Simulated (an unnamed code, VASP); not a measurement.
# LaP2Ru2 in two plane-wave programs

One calculation is typed for both programs; each brings its own data sets and cutoff. How far apart do they land?

Method: plane waves, with VASP 6.6.1 beside it; relaxation of cell and atoms at r2SCAN, in the unnamed code.

**1. The starting structure**

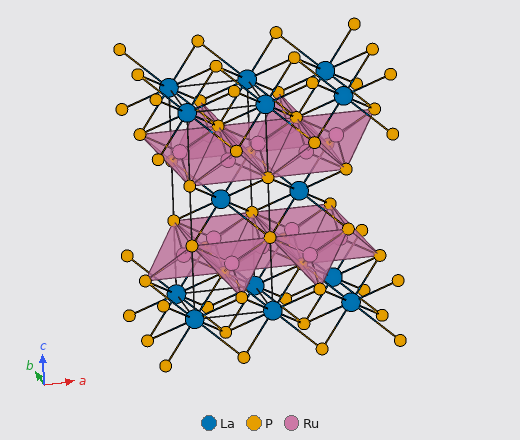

The cell as given, slightly off an axis (lanthanum blue, phosphorus orange, ruthenium pink). 2×1×1 cells are drawn. This picture shows the conventional cell, with its axes. Some periodic images of atoms are drawn too.

Coordinates:

```cif
data_structure
_symmetry_space_group_name_H-M 'I4/mmm'
_symmetry_Int_Tables_number 139
_cell_length_a 4.0254
_cell_length_b 4.0254
_cell_length_c 10.9512
_cell_angle_alpha 90.000
_cell_angle_beta 90.000
_cell_angle_gamma 90.000
_cell_volume 177.45
loop_
_atom_site_label
_atom_site_type_symbol
_atom_site_symmetry_multiplicity
_atom_site_Wyckoff_symbol
_atom_site_fract_x
_atom_site_fract_y
_atom_site_fract_z
_atom_site_occupancy
La1 La 2 a 0.00000 0.00000 0.00000 1
P1 P 4 e 0.50000 0.50000 0.14509 1
Ru1 Ru 4 d 0.00000 0.50000 0.25000 1
```

**2. VASP: relaxation of cell and atoms, r2SCAN**

The relaxed volume is the usual yardstick between codes: its relative difference is about their pressure difference at one cell divided by the bulk modulus.

Lines of VASP's logs that name or quote its potential files are left out.

The input, INCAR:

```
SYSTEM = LaP2Ru2
PREC = Accurate
ENCUT = 520
EDIFF = 1E-06
NELM = 100
ISMEAR = -1
SIGMA = 0.05
LREAL = .FALSE.
ALGO = Normal
METAGGA = R2SCAN
LASPH = .TRUE.
NBANDS = 30
LORBIT = 11
LWAVE = .FALSE.
LCHARG = .FALSE.
KPAR = 4
IBRION = 2
NSW = 60
ISIF = 3
EDIFFG = -0.01
```

The input, POSCAR:

```
LaP2Ru2
1.0
   -2.0127148974      2.0127148974      5.4756243684
    2.0127148974     -2.0127148974      5.4756243684
    2.0127148974      2.0127148974     -5.4756243684
La P Ru
1 2 2
Direct
    0.0000000000      0.0000000000      0.0000000000
    0.6450897600      0.6450897600      0.0000000000
    0.3549102400      0.3549102400      0.0000000000
    0.7500000000      0.2500000000      0.5000000000
    0.2500000000      0.7500000000      0.5000000000
```

The input, KPOINTS:

```
Automatic mesh
0
Gamma
9 9 9
0 0 0
```

PAW data sets: La, P and Ru_pv (PBE family, release 64).

Command:

```console
> mpirun -np 4 vasp_std
```

Numbers of over 12 decimals in the logs are rounded to 6 here.

The log of the run:

```text
[banner, memory and clock lines left out]
running    4 mpi-ranks, on    1 nodes
 distrk:  each k-point on    1 cores,    4 groups
 distr:  one band on    1 cores,    1 groups

 POSCAR found type information on POSCAR LaP Ru
 POSCAR found :  3 types and       5 ions
|                                                                             |
|               ----> ADVICE to this user running VASP <----                  |
|                                                                             |
|     You enforced a specific xc type in the INCAR file but a different       |
|     [... a line on the potential file left out ...]
|     I HOPE YOU KNOW WHAT YOU ARE DOING!                                     |
|                                                                             |

 LDA part: xc-table for (None), standard interpolation
 POSCAR, INCAR and KPOINTS ok, starting setup
 FFT: planning ... GRIDC
 FFT: planning ... GRID_SOFT
 FFT: planning ... GRID
 WAVECAR not read
 entering main loop
       N       E                     dE             d eps       ncg     rms          rms(c)
DAV:   1     0.433567101517E+03    0.43357E+03   -0.24583E+04  5636   0.232E+03
DAV:   2    -0.428135566016E+02   -0.47638E+03   -0.44935E+03  5164   0.483E+02
DAV:   3    -0.112591886892E+03   -0.69778E+02   -0.65699E+02  6408   0.162E+02
DAV:   4    -0.119348862416E+03   -0.67570E+01   -0.62803E+01  8200   0.436E+01
DAV:   5    -0.119766079501E+03   -0.41722E+00   -0.40344E+00  7070   0.924E+00    0.292E+01
DAV:   6    -0.105130459511E+03    0.14636E+02   -0.28273E+01  6032   0.377E+01    0.812E+00
DAV:   7    -0.104300172641E+03    0.83029E+00   -0.69933E+00  7664   0.204E+01    0.635E+00
DAV:   8    -0.104349995499E+03   -0.49823E-01   -0.57808E-01  6852   0.490E+00    0.261E+00
DAV:   9    -0.104334994467E+03    0.15001E-01   -0.18114E-01  7136   0.296E+00    0.577E-01
DAV:  10    -0.104338750715E+03   -0.37562E-02   -0.15644E-02  7036   0.870E-01    0.222E-01
DAV:  11    -0.104339387082E+03   -0.63637E-03   -0.34502E-03  7576   0.317E-01    0.133E-01
DAV:  12    -0.104339622100E+03   -0.23502E-03   -0.81853E-04  7920   0.184E-01    0.569E-02
DAV:  13    -0.104339723942E+03   -0.10184E-03   -0.15172E-04  7214   0.883E-02    0.124E-02
DAV:  14    -0.104339723547E+03    0.39530E-06   -0.15376E-05  6230   0.249E-02    0.512E-03
DAV:  15    -0.104339722902E+03    0.64532E-06   -0.97820E-07  3660   0.909E-03
   1 F= -.10433972E+03 E0= -.10432832E+03  d E =-.104340E+03
[...]
2 F= -.10433976E+03 E0= -.10432831E+03  d E =-.361480E-04
[...]
3 F= -.10433976E+03 E0= -.10432832E+03  d E =-.388289E-04
 curvature:  -0.37 expect dE=-0.394E-04 dE for cont linesearch -0.159E-07
 trial: gam= 0.91128 g(F)=  0.441E-04 g(S)=  0.616E-04 ort = 0.220E-05 (trialstep = 0.529E+00)
 search vector abs. value=  0.204E-03
 bond charge predicted
       N       E                     dE             d eps       ncg     rms          rms(c)
DAV:   1    -0.104339866795E+03   -0.10562E-03   -0.47084E-03  5034   0.619E-01    0.558E-02
DAV:   2    -0.104339827972E+03    0.38823E-04   -0.68796E-04  7294   0.286E-01    0.418E-02
DAV:   3    -0.104339811044E+03    0.16928E-04   -0.67816E-05  7506   0.650E-02    0.188E-02
DAV:   4    -0.104339807398E+03    0.36467E-05   -0.26785E-05  7646   0.376E-02    0.607E-03
DAV:   5    -0.104339807251E+03    0.14628E-06   -0.17013E-06  4210   0.958E-03
   4 F= -.10433981E+03 E0= -.10432834E+03  d E =-.455208E-04
 trial-energy change:   -0.000046  1 .order   -0.000043   -0.000057   -0.000028
 step:   1.0507(harm=  1.0507)  dis= 0.00192  next Energy=  -104.339818 (dE=-0.566E-04)
 reached required accuracy - stopping structural energy minimisation
```

OUTCAR, selected parts (step 2):

```text
ion  position               nearest neighbor table
   1  0.000  0.000  0.000-   2 3.26   2 3.26   2 3.26   3 3.26   3 3.26   3 3.26   2 3.26   3 3.26
                             4 3.40   5 3.40   5 3.40   4 3.40   4 3.40   4 3.40   5 3.40   5 3.40
   2  0.645  0.645  0.000-   5 2.32   4 2.32   4 2.32   5 2.32   1 3.26   1 3.26   1 3.26   1 3.26

  LATTYP: Found a body centered tetragonal cell.
 ALAT       =     4.0254297948
 C/A-ratio  =     2.7205166392

 Subroutine GETGRP returns: Found 16 space group operations
 (whereof 16 operations were pure point group operations)

The static configuration has the point symmetry D_4h.

 Found     75 irreducible k-points:

   k-points           NKPTS =     75   k-points in BZ     NKDIM =     75   number of bands    NBANDS=     30

   dimension x,y,z NGX =    48 NGY =   48 NGZ =   48
   dimension x,y,z NGXF=    96 NGYF=   96 NGZF=   96

   ENCUT  =  520.0 eV  38.22 Ry    6.18 a.u.  11.47 11.47 11.47*2*pi/ulx,y,z

   NELECT =      49.0000    total number of electrons

 k-points in reciprocal lattice and weights: Automatic mesh
   0.00000000  0.00000000  0.00000000       0.001
   0.11111111  0.00000000  0.00000000       0.011
   0.22222222  0.00000000  0.00000000       0.011
   0.33333333 -0.00000000  0.00000000       0.011
   0.44444444  0.00000000  0.00000000       0.011
   0.11111111  0.11111111  0.00000000       0.011
   0.22222222  0.11111111 -0.00000000       0.022
   0.33333333  0.11111111  0.00000000       0.022
   0.44444444  0.11111111 -0.00000000       0.022
[...]
-0.44444444  0.44444444  0.44444444       0.005
  -0.44444444 -0.44444444  0.44444444       0.003

 average (electrostatic) potential at core
       1 -99.5517       2 -81.5917       3 -81.5917       4 -74.2335       5 -74.2335

 E-fermi :  10.5260

 k-point     1 :       0.0000    0.0000    0.0000
  band No.  band energies     occupation
    ...
     21       9.0702      2.00000
     22       9.6587      2.00000
     23       9.8259      2.00000
     24       9.8259      2.00000
     25      10.1247      1.99935
     26      11.8385      0.00000
     27      12.2333      0.00000
     28      12.2333      0.00000
     29      12.7551      0.00000
     30      12.8429      0.00000

 k-point     2 :       0.1111    0.0000    0.0000
  band No.  band energies     occupation
    ...
     21       9.0941      2.00000
     22       9.5485      2.00000
     23       9.6997      2.00000
     24       9.7748      2.00000
     25      10.1717      1.99833
     26      11.7870      0.00000
     27      12.1128      0.00000
     28      12.1569      0.00000
     29      12.7872      0.00000
     30      12.8556      0.00000

 k-point     3 :       0.2222    0.0000    0.0000
  band No.  band energies     occupation
    ...
     21       9.0493      2.00000
     22       9.1186      2.00000
     23       9.3167      2.00000
     24       9.5245      2.00000
     25      10.3352      1.95694
     26      11.5947      0.00000
     27      11.9801      0.00000
     28      12.1689      0.00000
     29      12.8592      0.00000
     30      12.9019      0.00000

  Total       -0.0277973     -0.0277973      0.0145328      0.0000000     -0.0000000      0.0000000
  in kB       -0.5013353     -0.5013353      0.2621051      0.0000000     -0.0000000      0.0000000
  external PRESSURE =      -0.2468551 kB  Pullay stress =       0.0000000 kB

  energy-cutoff  :      520.00
  volume of cell :       88.84
      direct lattice vectors                 reciprocal lattice vectors
    -2.012987034  2.012987034  5.480786450     0.000000000  0.248387094  0.091227784
     2.012987034 -2.012987034  5.480786450     0.248387094  0.000000000  0.091227784
     2.012987034  2.012987034 -5.480786450     0.248387094  0.248387094  0.000000000

 POSITION                                       TOTAL-FORCE (eV/Angst)
 -----------------------------------------------------------------------------------
      0.00000      0.00000      0.00000         0.000000      0.000000     -0.000000
      0.00000      0.00000      7.07282         0.000000      0.000000      0.008241
      2.01299      2.01299     -1.59203        -0.000000     -0.000000     -0.008241
      0.00000      2.01299      2.74039         0.000000      0.000000     -0.000000
      2.01299      0.00000      2.74039         0.000000      0.000000     -0.000000
 -----------------------------------------------------------------------------------
    total drift:                               -0.000000     -0.000000      0.000000

  FREE ENERGIE OF THE ION-ELECTRON SYSTEM (eV)
  ---------------------------------------------------
  free  energy   TOTEN  =      -104.3398072513 eV

  energy  without entropy=     -104.3168648471  energy(sigma->0) =     -104.32833605

 reached required accuracy - stopping structural energy minimisation

 total charge
# of ion       s       p       d       f       tot
--------------------------------------------------
    1        1.981   5.681   0.664   0.145   8.471
    2        1.013   1.459   0.000   0.000   2.472
    3        1.013   1.459   0.000   0.000   2.472
    4        0.346   6.312   6.232   0.000  12.890
    5        0.346   6.312   6.232   0.000  12.890
--------------------------------------------------
tot          4.698  21.224  13.129   0.145  39.195

[... 3 further parts left out ...]
```

(Part 1 of 2 ends here.)

[Lines on the potential files, build, host, timing and source positions are cut from VASP's logs without a mark.]

[Logs are printed without paths, hosts, clocks, repeated set-up lines and the standing remarks that a program may print on its own settings, such as how far it seeks lower states.]

[Hosts, paths, dates, database ids (printed as entryN), source tags and the programs' standing remarks are cut or masked in the printed files.]
